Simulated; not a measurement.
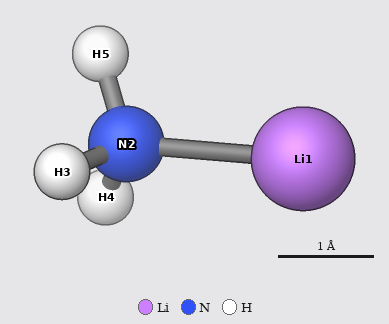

The structure as given in the input (ball-and-stick view, seen at a tilt; atoms are numbered from 1 in the order of the input). Sticks mark near contacts.

# LiNH$_{3}$ (charge +1): single-point calculation

System: LiNH$_{3}$, charge +1.
Method: RKS PBE-D4/def2-TZVPP.

The geometry comes from this level: PBE0-D4/def2-TZVP.

### The input
```yaml
crystal:
  periodic: [false, false, false]
  atoms:
    - {symbol: Li, position_ang: [1.637688, 0.983396, -0.390040]}
    - {symbol: N, position_ang: [-0.006816, -0.003597, 0.000522]}
    - {symbol: H, position_ang: [0.031480, -0.537042, 0.867397]}
    - {symbol: H, position_ang: [-0.256032, -0.684210, -0.715132]}
    - {symbol: H, position_ang: [-0.828797, 0.590539, 0.094607]}
basis:
  gaussian: {orbitals: def2-TZVPP}
total_charge: 1
hamiltonian: {xc: pbe, dispersion: d4}
```

Run as:
```bash
dft run in.yaml --threads 2 --pin off --events-out ev --progress --plain --max-ram 4352MiB
```

### What the program printed
```
Functional definition: PBE
  name "PBE"
  cite "Perdew, Burke & Ernzerhof, Phys. Rev. Lett. 77, 3865 (1996) doi:10.1103/PhysRevLett.77.3865"
  parent pbe
  parameter kappa = 0.804
  parameter beta = 0.06672455060314922
  exchange = pbe_x(kappa = kappa, mu = beta*pi^2/3)
  correlation = pbe_c(beta = beta)
477 factors; their error is unknown
mean field evaluation 1: about -1714.3329 eV, gradient 1.1e2 eV
mean field evaluation 2: about -1657.7711 eV, gradient 1.5e2 eV
mean field evaluation 4: about -1736.9501 eV, gradient 4.7e0 eV
mean field evaluation 8: about -1736.9872 eV, gradient 2.0e-1 eV
mean field -1736.98728316 eV, -63.8331052839 hartree, gradient 8.6e-5 eV, S^2 0.000000; 0 other end points of the search recorded, 0 dependent functions left out
reference -1736.98731610 eV, -63.8331064945 hartree; 6, 6 occupied and 86, 86 virtual orbitals, 477 factors
Total energy: -1737.01027528 eV, -63.8339502286 hartree
```

### Summary

- outcome: converged
- total energy: −1737.0103 eV
- mean-field energy: −1736.9873 eV
- dispersion energy: −0.0230 eV
- SCF solution under orbital rotations: stable
- hardware: 2 threads of Arm Neoverse V2, 95 GiB of memory available, shared host
- peak memory: 0.08 GiB

The PBE-D4/def2-TZVPP run behind this (5 atoms in its input) took 0.45 s (wall time) on 2 threads of Arm Neoverse V2. The machine was shared, so the time is rough. The program was a development build.
